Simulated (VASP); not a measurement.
# Neighbours in PbBiIO₂, shell by shell

PbBiIO₂ (space group I4mm, No. 107), with a = 3.975 Å and c = 13.356 Å. Cell and atoms were relaxed with LDA in VASP.

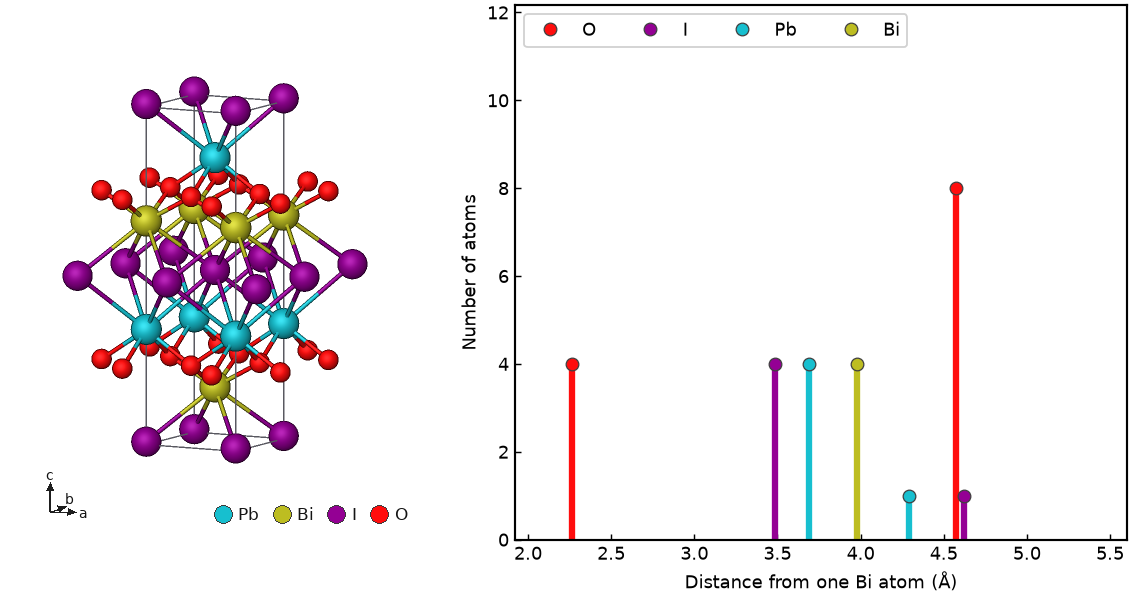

Counting outward from one Bi, the atoms come in shells: 4 O at 2.26 Å, 4 I at 3.48 Å, 4 Pb at 3.69 Å and 4 Bi at 3.98 Å. These are the distances at which a pair distribution function of the crystal peaks. The nearest other Bi atoms lie 3.98 Å away, 1.76 times as far as the first shell.

| distance (Å) | element | atoms |
| --- | --- | --- |
| 2.263 | O | 4 |
| 3.484 | I | 4 |
| 3.687 | Pb | 4 |
| 3.975 | Bi | 4 |
| 4.292 | Pb | 1 |
| 4.574 | O | 8 |
| 4.620 | I | 1 |

The run says nothing on whether this crystal structure is the stable one.

Measured cost: 5.6 min on 8 MPI ranks of AMD EPYC 7R43 (Zen 3), shared host (VASP, cell relaxation, LDA, BiPbIO2, 5 atoms, k-mesh 6×6×6, cutoff 520 eV).
